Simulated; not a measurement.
**Geometry relaxation, with input and output: Sb2Au**

- system: Sb2Au (Fm-3m, 3 atoms in the cell)
- method: DFT, PBE, PAW with the program's default frozen-core files, scalar-relativistic, no spin polarisation

The structure derives from an entry of the Crystallography Open Database. It belongs to a series of runs on one base structure; here: cell and atoms relaxed, PAW files. Figures and captions count atoms from 1; the log counts them from 0 in places.

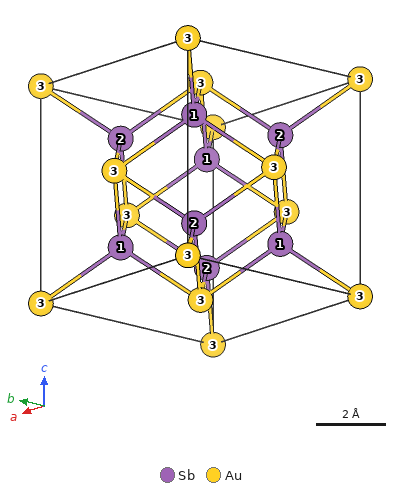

*The input geometry (ball-and-stick view of the cell 4 times as large as that of the calculation, set on its symmetry axes, seen at an oblique angle; atoms are numbered from 1 in the order of the input).*

Near neighbours in the crystal (not all of them lie inside the picture): Sb has 4 Au at 2.88 Å; Au has 8 Sb at 2.88 Å.

**Summary**

| quantity | value |
| --- | --- |
| outcome | converged |
| space group (tolerance 0.01 Å) | Fm-3m (225) |
| electrons treated | 49 |
| free energy | −26118.1330 eV |
| Fermi energy | 11.756 eV |
| pressure | −0.05 GPa |
| final volume | 81.50 Å³ |
| largest force (length of the vector) at the end | under 0.001 eV/Å |
| final cell | a = 4.867 Å, b = 4.867 Å, c = 4.867 Å, α = 60.00°, β = 60.00°, γ = 60.00° |
| hardware | 1 thread of Intel Xeon @ 2.50GHz (Skylake/Cascade Lake), 16 GiB of memory available, shared host |
| wall time | 16 s |
| peak memory | 0.47 GiB |

**Notes**

Spin–orbit coupling is left out, which matters for Au.

**Input file**
```yaml
crystal:
  lattice:
    - [0.0, 3.328, 3.328]
    - [3.328, 0.0, 3.328]
    - [3.328, 3.328, 0.0]
  atoms:
    - { symbol: Sb, position: [0.25, 0.25, 0.25] }
    - { symbol: Sb, position: [0.75, 0.75, 0.75] }
    - { symbol: Au, position: [0.0, 0.0, 0.0] }
kpoints:
  mp_grid: { grid: [9, 9, 9] }
scf:
  occupations: { method: fermi_dirac, width: 0.05 }
hamiltonian:
  xc: pbe
  pseudopotentials: { kind: paw }
output:
  forces: true
  stress: true
relax:
  f_tol: 0.005
  max_steps: 50
  cell: {}
```

Launched with:
```bash
dft run input.yaml --threads 1 --pin off --max-ram 3072MiB --backend cpu --events-out ev --progress --plain --runs-dir out
```

**The program's output**
```
Engine: dft, x86_64-unknown-linux-gnu
Pseudopotentials: kind: paw
Pseudopotential: Sb, paw, valence charge 15, recommended cutoff 420 eV (normal), Sb.paw
Pseudopotential: Au, paw, valence charge 19, recommended cutoff 420 eV (normal), Au.paw
Functional definition: PBE
  parameter kappa = 0.804
  parameter beta = 0.06672455060314922
  exchange = pbe_x(kappa = kappa, mu = beta*pi^2/3)
  correlation = pbe_c(beta = beta)
Crystal: 3 atoms, lattice volume = 73.719 Å³
Basis set: ecut = 420 eV, 1459 PW (Γ), exchange–correlation on 64×64×64 points (8 copies of the dense FFT grid, shifted against one another)
Bands: 30, of which v1, the nominal top of the filled ones, is band 25 counted from 1 (24 counted from 0)
Symmetry: 48 space group operations
Space group: Fm-3m (ITA 225), of the structure as read, at distance tolerance 4.2e-5 Å
k-points: 35 of 729
Non-local potential: Sb, projectors of the file, l = 0: 2, l = 1: 2, l = 2: 2, l = 3: 2
Non-local potential: Au, projectors of the file, l = 0: 3, l = 1: 2, l = 2: 2, l = 3: 1
PAW form: soft (Blöchl's): semilocal exchange-correlation on the pseudo side does not see the compensation charge
PAW one-centre angular grid: Sb, 590 points (default); XC on 64 Gauss nodes
PAW one-centre angular grid: Au, 590 points (default); XC on 64 Gauss nodes
Initial density: superposition of atomic densities (neutral atoms: chi_scale 0, normalization atom), corrected by the library's trained network
Initial wavefunctions: pseudopotential atomic-orbital guess
Functional: x = pbe(κ = 0.804, μ = 0.2195149727645171), c = pbe(β = 0.06672455060314922)
SCF iter   1: F=—  HF=-26117.933511 eV  |F-HF|=—  |Δ(HF+E_count)|=         —  Δρ=3.33e-3  dr2=1.24e-2  ethr=1.77e-3  ⟨swp⟩=6.9  Hψ=4593  notcnv=0
preconditioner: auto → LDOS  [metal: Δε(μ)=0.105 eV  Ē_g=8.952 eV  σ=0.050 eV  W_gap=0.48  n_scr=14 (ndim 8)  ℏωp=19.8 eV  f_vac=0.038  D(μ)=1.12/eV (n_scr^D=8)  β→1.0]
SCF iter   2: F=—  HF=-26117.932259 eV  |F-HF|=—  |Δ(HF+E_count)|=   1.25e-3  Δρ=1.63e-3  dr2=1.87e-3  ethr=2.53e-5  ⟨swp⟩=3.0  Hψ=2378  notcnv=0  defer=15
SCF iter   3: F=—  HF=-26117.931773 eV  |F-HF|=—  |Δ(HF+E_count)|=   4.86e-4  Δρ=3.90e-4  dr2=1.12e-4  ethr=3.82e-6  ⟨swp⟩=2.0  Hψ=1861  notcnv=0  defer=15
SCF iter   4: F=—  HF=-26117.931750 eV  |F-HF|=—  |Δ(HF+E_count)|=   2.27e-5  Δρ=5.21e-5  dr2=2.36e-6  ethr=2.28e-7  ⟨swp⟩=2.0  Hψ=1854  notcnv=0  defer=15
SCF iter   5: F=—  HF=-26117.931747 eV  |F-HF|=—  |Δ(HF+E_count)|=   3.28e-6  Δρ=1.98e-5  dr2=2.11e-7  ethr=4.82e-9  ⟨swp⟩=2.0  Hψ=1753  notcnv=0  defer=15
SCF iter   6: F=-26117.931747 eV  HF=-26117.931747 eV  |F-HF|=2.02e-9  |Δ(HF+E_count)|=   1.06e-8  Δρ=2.27e-6  dr2=3.03e-9  ethr=2.04e-10  ⟨swp⟩=4.5  Hψ=3451  notcnv=0
SCF 1 converged in 6 iterations: F = -26117.931747 eV  dr2 = 3.03e-9
  greatest PAW one-centre occupation: 1.000 electrons in one spin orbital (limit 2), on the Au atom at site 2 (counted from 0), in its partial waves of l = 0
relax step   1: F+E_penalty+E_count = -26117.93174687 eV  Δ(F+E_penalty+E_count) = +0.000e0 eV  max|allowed force component| = 4.318e-17 eV/Å  Δτ_max = 0.0000 Å  P = +9.211 GPa  Ω = 73.719 Å³  (6 SCF iters, dr2 threshold 1.00e-7 eV, accepted)
Crystal: 3 atoms, lattice volume = 85.035 Å³
Basis set: ecut = 420 eV, 1687 PW (Γ), exchange–correlation on 64×64×64 points (8 copies of the dense FFT grid, shifted against one another)
Initial density: handed on by an earlier stage of this run
Initial wavefunctions: those handed on with the density
iter 1 solved again at ethr=8.14e-4 eV; its pass at ethr=3.10e-3 eV (dr2=3.99e-1 eV) is discarded
SCF iter   1: F=—  HF=-26118.197090 eV  |F-HF|=—  |Δ(HF+E_count)|=         —  Δρ=1.47e-2  dr2=3.99e-1  ethr=8.14e-4  ⟨swp⟩=1.0  Hψ=6342  notcnv=0
preconditioner: auto → LDOS  [metal: Δε(μ)=0.037 eV  Ē_g=8.374 eV  σ=0.050 eV  W_gap=0.18  n_scr=14 (ndim 8)  ℏωp=18.5 eV  f_vac=0.065  D(μ)=1.45/eV (n_scr^D=8)  β→1.0]
SCF iter   2: F=—  HF=-26118.115079 eV  |F-HF|=—  |Δ(HF+E_count)|=   8.20e-2  Δρ=9.05e-3  dr2=7.23e-2  ethr=8.14e-4  ⟨swp⟩=2.9  Hψ=1616  notcnv=0
SCF iter   3: F=—  HF=-26118.099686 eV  |F-HF|=—  |Δ(HF+E_count)|=   1.54e-2  Δρ=2.37e-3  dr2=5.36e-3  ethr=1.48e-4  ⟨swp⟩=2.0  Hψ=2330  notcnv=0  defer=14
SCF iter   4: F=—  HF=-26118.098402 eV  |F-HF|=—  |Δ(HF+E_count)|=   1.28e-3  Δρ=3.33e-4  dr2=1.16e-4  ethr=1.09e-5  ⟨swp⟩=2.0  Hψ=1264  notcnv=0  defer=14
SCF iter   5: F=—  HF=-26118.098385 eV  |F-HF|=—  |Δ(HF+E_count)|=   1.67e-5  Δρ=7.12e-5  dr2=2.95e-6  ethr=2.36e-7  ⟨swp⟩=3.0  Hψ=1965  notcnv=0  defer=14
SCF iter   6: F=-26118.098384 eV  HF=-26118.098384 eV  |F-HF|=5.97e-9  |Δ(HF+E_count)|=   8.04e-7  Δρ=1.28e-5  dr2=8.90e-8  ethr=6.12e-10  ⟨swp⟩=5.0  Hψ=3967  notcnv=0
SCF 2 converged in 6 iterations: F = -26118.098384 eV  dr2 = 8.90e-8
relax step   2: F+E_penalty+E_count = -26118.09838444 eV  Δ(F+E_penalty+E_count) = -1.666e-1 eV  max|allowed force component| = 8.327e-17 eV/Å  Δτ_max = 0.0000 Å  P = -2.772 GPa  Ω = 85.035 Å³  energy of the carried Pulay correction = -2.919e-3 eV  (6 SCF iters, dr2 threshold 3.00e-7 eV, accepted)
Crystal: 3 atoms, lattice volume = 82.119 Å³
Basis set: ecut = 420 eV, 1639 PW (Γ), exchange–correlation on 64×64×64 points (8 copies of the dense FFT grid, shifted against one another)
iter 1 solved again at ethr=4.54e-5 eV; its pass at ethr=3.10e-3 eV (dr2=2.23e-2 eV) is discarded
SCF iter   1: F=—  HF=-26118.135381 eV  |F-HF|=—  |Δ(HF+E_count)|=         —  Δρ=3.63e-3  dr2=2.24e-2  ethr=4.54e-5  ⟨swp⟩=1.0  Hψ=5324  notcnv=0
preconditioner: auto → LDOS  [metal: Δε(μ)=0.073 eV  Ē_g=8.298 eV  σ=0.050 eV  W_gap=0.35  n_scr=14 (ndim 8)  ℏωp=18.8 eV  f_vac=0.053  D(μ)=1.13/eV (n_scr^D=8)  β→1.0]
SCF iter   2: F=—  HF=-26118.131205 eV  |F-HF|=—  |Δ(HF+E_count)|=   4.18e-3  Δρ=2.21e-3  dr2=4.48e-3  ethr=4.54e-5  ⟨swp⟩=2.0  Hψ=1538  notcnv=0
SCF iter   3: F=—  HF=-26118.130206 eV  |F-HF|=—  |Δ(HF+E_count)|=   9.99e-4  Δρ=4.29e-4  dr2=1.55e-4  ethr=9.15e-6  ⟨swp⟩=2.0  Hψ=1871  notcnv=0
SCF iter   4: F=—  HF=-26118.130135 eV  |F-HF|=—  |Δ(HF+E_count)|=   7.06e-5  Δρ=4.60e-5  dr2=1.80e-6  ethr=3.16e-7  ⟨swp⟩=2.0  Hψ=1836  notcnv=0
SCF iter   5: F=-26118.130135 eV  HF=-26118.130135 eV  |F-HF|=7.05e-8  |Δ(HF+E_count)|=   2.00e-7  Δρ=1.40e-5  dr2=1.12e-7  ethr=6.12e-10  ⟨swp⟩=5.0  Hψ=3955  notcnv=0
SCF 3 converged in 5 iterations: F = -26118.130135 eV  dr2 = 1.12e-7
relax step   3: F+E_penalty+E_count = -26118.13013506 eV  Δ(F+E_penalty+E_count) = -3.175e-2 eV  max|allowed force component| = 6.592e-17 eV/Å  Δτ_max = 0.0000 Å  P = -0.561 GPa  Ω = 82.119 Å³  energy of the carried Pulay correction = -2.207e-3 eV  (5 SCF iters, dr2 threshold 3.00e-7 eV, accepted)
Crystal: 3 atoms, lattice volume = 81.504 Å³
iter 1 solved again at ethr=1.77e-6 eV; its pass at ethr=3.10e-3 eV (dr2=8.65e-4 eV) is discarded
SCF iter   1: F=—  HF=-26118.131685 eV  |F-HF|=—  |Δ(HF+E_count)|=         —  Δρ=7.88e-4  dr2=1.04e-3  ethr=1.77e-6  ⟨swp⟩=2.0  Hψ=5024  notcnv=0
preconditioner: auto → LDOS  [metal: Δε(μ)=0.085 eV  Ē_g=8.378 eV  σ=0.050 eV  W_gap=0.40  n_scr=14 (ndim 8)  ℏωp=18.8 eV  f_vac=0.053  D(μ)=1.16/eV (n_scr^D=8)  β→1.0]
SCF iter   2: F=—  HF=-26118.131490 eV  |F-HF|=—  |Δ(HF+E_count)|=   1.95e-4  Δρ=4.81e-4  dr2=2.07e-4  ethr=1.77e-6  ⟨swp⟩=2.0  Hψ=1348  notcnv=0
SCF iter   3: F=—  HF=-26118.131438 eV  |F-HF|=—  |Δ(HF+E_count)|=   5.22e-5  Δρ=1.01e-4  dr2=8.51e-6  ethr=4.22e-7  ⟨swp⟩=2.0  Hψ=1866  notcnv=0
SCF iter   4: F=-26118.131435 eV  HF=-26118.131435 eV  |F-HF|=4.56e-8  |Δ(HF+E_count)|=   2.07e-6  Δρ=1.15e-5  dr2=1.14e-7  ethr=6.12e-10  ⟨swp⟩=3.4  Hψ=4290  notcnv=0
SCF 4 converged in 4 iterations: F = -26118.131435 eV  dr2 = 1.14e-7
relax step   4: F+E_penalty+E_count = -26118.13143543 eV  Δ(F+E_penalty+E_count) = -1.300e-3 eV  max|allowed force component| = 5.243e-17 eV/Å  Δτ_max = 0.0000 Å  P = -0.031 GPa  Ω = 81.504 Å³  energy of the carried Pulay correction = -2.054e-3 eV  (4 SCF iters, dr2 threshold 3.00e-7 eV, accepted)
Basis set: ecut = 420 eV, 1639 PW (Γ), exchange–correlation on 72×72×72 points (8 copies of the dense FFT grid, shifted against one another)
Initial wavefunctions: pseudopotential atomic-orbital guess (no wavefunctions were taken with the density)
iter 1 solved again at ethr=8.09e-8 eV; its pass at ethr=3.10e-3 eV (dr2=3.96e-5 eV) is discarded
SCF iter   1: F=—  HF=-26118.131662 eV  |F-HF|=—  |Δ(HF+E_count)|=         —  Δρ=3.40e-4  dr2=3.93e-6  ethr=8.09e-8  ⟨swp⟩=3.7  Hψ=7215  notcnv=0
preconditioner: auto → LDOS  [metal: Δε(μ)=0.087 eV  Ē_g=8.389 eV  σ=0.050 eV  W_gap=0.41  n_scr=14 (ndim 8)  ℏωp=18.8 eV  f_vac=0.055  D(μ)=1.17/eV (n_scr^D=8)  β→1.0]
SCF iter   2: F=—  HF=-26118.133031 eV  |F-HF|=—  |Δ(HF+E_count)|=   1.37e-3  Δρ=3.34e-5  dr2=6.93e-7  ethr=8.02e-9  ⟨swp⟩=2.1  Hψ=1912  notcnv=0
SCF iter   3: F=—  HF=-26118.133031 eV  |F-HF|=—  |Δ(HF+E_count)|=   3.97e-7  Δρ=1.34e-5  dr2=1.35e-7  ethr=1.41e-9  ⟨swp⟩=2.0  Hψ=1907  notcnv=0
SCF iter   4: F=—  HF=-26118.133031 eV  |F-HF|=—  |Δ(HF+E_count)|=   2.36e-7  Δρ=2.09e-6  dr2=4.52e-9  ethr=2.75e-10  ⟨swp⟩=2.0  Hψ=1866  notcnv=0
SCF iter   5: F=—  HF=-26118.133031 eV  |F-HF|=—  |Δ(HF+E_count)|=   1.96e-8  Δρ=3.52e-7  dr2=9.75e-11  ethr=9.21e-12  ⟨swp⟩=2.0  Hψ=1907  notcnv=0
SCF iter   6: F=-26118.133031 eV  HF=-26118.133031 eV  |F-HF|=0.00e0  |Δ(HF+E_count)|=  3.93e-10  Δρ=8.46e-8  dr2=4.57e-12  ethr=1.00e-12  ⟨swp⟩=6.5  Hψ=4862  notcnv=0
SCF 5 converged in 6 iterations: F = -26118.133031 eV  dr2 = 4.57e-12
relax step   5: F+E_penalty+E_count = -26118.13303095 eV  Δ(F+E_penalty+E_count) = -1.596e-3 eV  max|allowed force component| = 7.710e-17 eV/Å  Δτ_max = 0.0000 Å  P = -0.046 GPa  Ω = 81.504 Å³  stress off target by 4.58e-2 GPa  SCF on the basis re-selected at this cell (its energy is not comparable with the rows above)  (6 SCF iters)
```

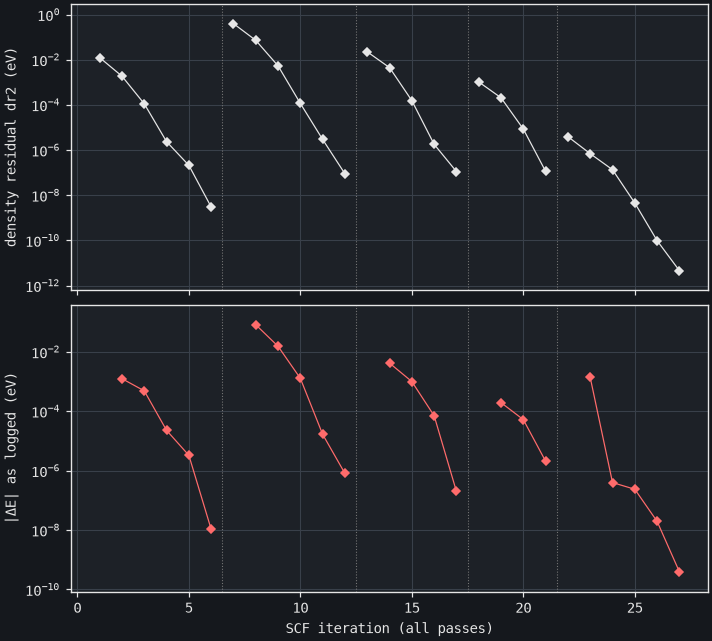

*Convergence of the self-consistent field: density residual dr2 and size of the energy change against the SCF iteration. The dotted lines part the SCF passes of the relaxation: geometry steps, rejected trials and re-solves on a re-selected basis.*

The 5 passes take 4 to 6 iterations each, 27 in all.

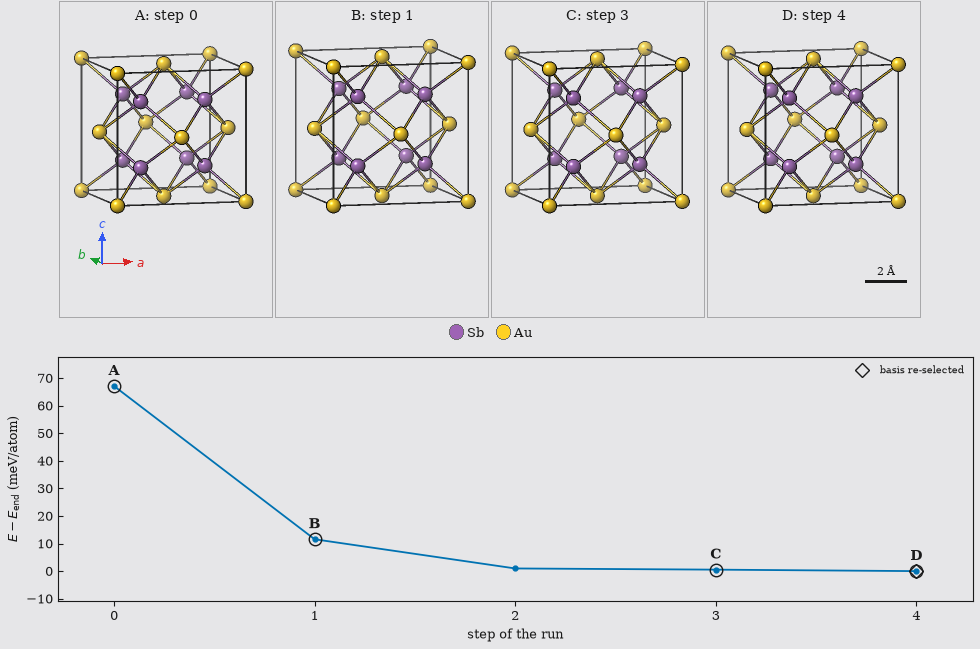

*Frames of the relaxation (ball-and-stick view of the cell 4 times as large as that of the calculation, set on its symmetry axes, seen slightly off an axis) above the curves, on which the letters mark them (the first geometry is step 0 here and step 1 in the log).*

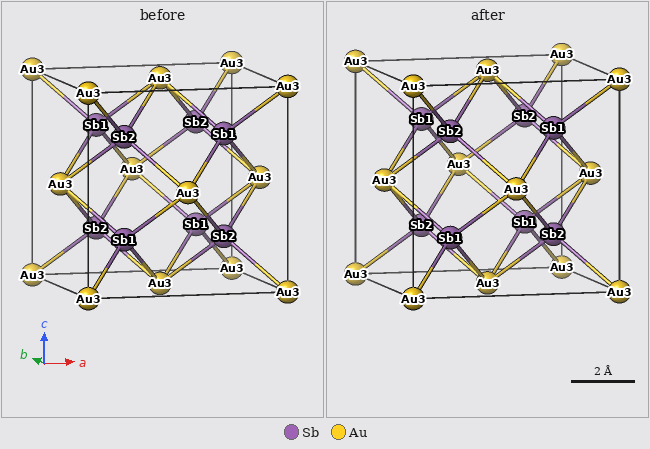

*Before (left) and after (right) the relaxation, at one scale (ball-and-stick view of the cell 4 times as large as that of the calculation, set on its symmetry axes, seen slightly off an axis).*

The atoms keep their places relative to the cell (all moves are under 0.005 Å). The drawn cell changes as follows: a = b = c 6.656 → 6.882 Å (+3.4 %); the volume changes by +10.6 %. Among the contacts that change: Sb1–Au3 2.882 → 2.980 Å. The space group stays Fm-3m (No. 225). The energy falls by 66.6 meV per atom in 3 geometry steps. All forces vanish by symmetry, so only the cell relaxes. Pressure: 9.21 GPa at the start and −0.05 GPa at the end. A last SCF at the same geometry on a re-selected plane-wave basis shifts the energy by −0.5 meV per atom. (Atoms are counted from 1 in the order of the input.)

```
basis re-selected at this cell: Δ(F+E_penalty+E_count) = -1.596e-3 eV, ΔP = -0.014 GPa vs the last step (what re-selecting the basis moved, of the pressure what is left beyond the Pulay correction that the steps carried, after the strain that the cell walked since its last selection, with what the two solves' SCF thresholds leave and, on support functions, any second-order correction that the steps lacked; it is no measure of the basis error at this ecutwfc). The dense FFT grid was sized anew with the basis: this SCF ran on 36×36×36 points, the steps before it on 32×32×32, so part of this shift can come from that change (see relax.cell in the input reference). This SCF's stress stands 4.58e-2 GPa from its target on what of the cell is left free (relax.cell.stress_tol is 5.00e-2 GPa) and its largest allowed force component is 7.71e-17 eV/Å (relax.f_tol is 5.00e-3 eV/Å): within both
SCF converged after 6 iterations
Free energy (F): -26118.133031 eV
Harris-Foulkes:  -26118.133031 eV  (|F-HF|=0.00e0)
Internal energy: -26118.122992 eV  (E = F + TS)
E sigma→0 (E₀):  -26118.128011 eV
Entropy (-TS):   -0.010039 eV (-3.346 meV/atom)
Fermi energy:    11.756112 eV
--- Per-component energies (eV) ---
  E_band       = -678.099128
  E_kinetic    = 1015.915816
  E_local      = -5745.690792  (includes V_loc(G=0)·N_el)
  E_nonlocal   = 795.212803
  E_hartree    = 2534.441953
  E_xc         = -504.687981
  E_vxc        = -467.276614  (∫ρ·V_xc dr)
  E_paw        = -18854.203882  (= ΣΔE_a)
  E_vpaw       = -1345.145580  (= ΣTr[D̂ρ^β])
  E_aug_tail   = 0.001423  (compensation charges beyond the density's cutoff)
  E_ewald      = -5359.112331
  E_smearing   = -0.010039  (= −TS)
  E_closure    = 0.000000  (closes the sum)
  Σ components = -26118.133031   (vs F -26118.133031, Δ=0.00e0)
--- Forces (eV/Å), atoms counted from 1 ---
  atom   1  Sb    -0.00000000    -0.00000000    -0.00000000
  atom   2  Sb     0.00000000     0.00000000     0.00000000
  atom   3  Au    -0.00000000     0.00000000     0.00000000
  max |Σ_I F_I| component: 4.63e-17 eV/Å
--- Stress (GPa, compression-positive) ---
       -0.045843      -0.000000      -0.000000
       -0.000000      -0.045843      -0.000000
       -0.000000      -0.000000      -0.045843
  P = ⅓ Tr σ = -0.0458 GPa (-0.458 kbar)
--- Relaxed structure (4 steps of the walk, 4 accepted, 1 SCFs on fresh bases) ---
  F+E_penalty+E_count = -26118.13303095 eV   max|allowed force component| = 7.710e-17 eV/Å   (the final SCF, on the basis selected at the relaxed cell)
  cell:  # Å, volume = 81.5036 Å³
    - [4.9679879555648375e-34, 3.4412456059242595, 3.4412456059242595]
    - [3.4412456059242595, 1.2738407733075344e-35, 3.4412456059242595]
    - [3.4412456059242595, 3.4412456059242595, 1.605042190362111e-33]
  atoms:
    - { symbol: Sb, position: [0.25, 0.25, 0.25] }
    - { symbol: Sb, position: [0.75, 0.75, 0.75] }
    - { symbol: Au, position: [-3.992222454178877e-34, 1.576933206848296e-34, 2.5865271263205575e-34] }
```

**Trajectory as extended XYZ (Å, eV, eV/Å), 5 frames, from step=1 to step=5**
```
3
Lattice="0.0000 3.3280 3.3280 3.3280 0.0000 3.3280 3.3280 3.3280 0.0000" Properties=species:S:1:pos:R:3:forces:R:3 step=1 energy=-26117.93175 pressure_GPa=9.21
Sb    1.6640    1.6640    1.6640    0.0000   0.0000   0.0000
Sb    4.9920    4.9920    4.9920    0.0000   0.0000   0.0000
Au    0.0000    0.0000    0.0000    0.0000   0.0000   0.0000
3
Lattice="0.0000 3.4902 3.4902 3.4902 0.0000 3.4902 3.4902 3.4902 0.0000" Properties=species:S:1:pos:R:3:forces:R:3 step=2 energy=-26118.09838 pressure_GPa=-2.77
Sb    1.7451    1.7451    1.7451    0.0000   0.0000   0.0000
Sb    5.2354    5.2354    5.2354    0.0000   0.0000   0.0000
Au    0.0000    0.0000    0.0000    0.0000   0.0000   0.0000
3
Lattice="0.0000 3.4499 3.4499 3.4499 0.0000 3.4499 3.4499 3.4499 0.0000" Properties=species:S:1:pos:R:3:forces:R:3 step=3 energy=-26118.13013 pressure_GPa=-0.56
Sb    1.7249    1.7249    1.7249    0.0000   0.0000   0.0000
Sb    5.1748    5.1748    5.1748    0.0000   0.0000   0.0000
Au    0.0000    0.0000    0.0000    0.0000   0.0000   0.0000
3
Lattice="0.0000 3.4412 3.4412 3.4412 0.0000 3.4412 3.4412 3.4412 0.0000" Properties=species:S:1:pos:R:3:forces:R:3 step=4 energy=-26118.13143 pressure_GPa=-0.03
Sb    1.7206    1.7206    1.7206    0.0000   0.0000   0.0000
Sb    5.1619    5.1619    5.1619    0.0000   0.0000   0.0000
Au    0.0000    0.0000    0.0000    0.0000   0.0000   0.0000
3
Lattice="0.0000 3.4412 3.4412 3.4412 0.0000 3.4412 3.4412 3.4412 0.0000" Properties=species:S:1:pos:R:3:forces:R:3 step=5 energy=-26118.13303 pressure_GPa=-0.05
Sb    1.7206    1.7206    1.7206    0.0000   0.0000   0.0000
Sb    5.1619    5.1619    5.1619    0.0000   0.0000   0.0000
Au    0.0000    0.0000    0.0000    0.0000   0.0000   0.0000
```
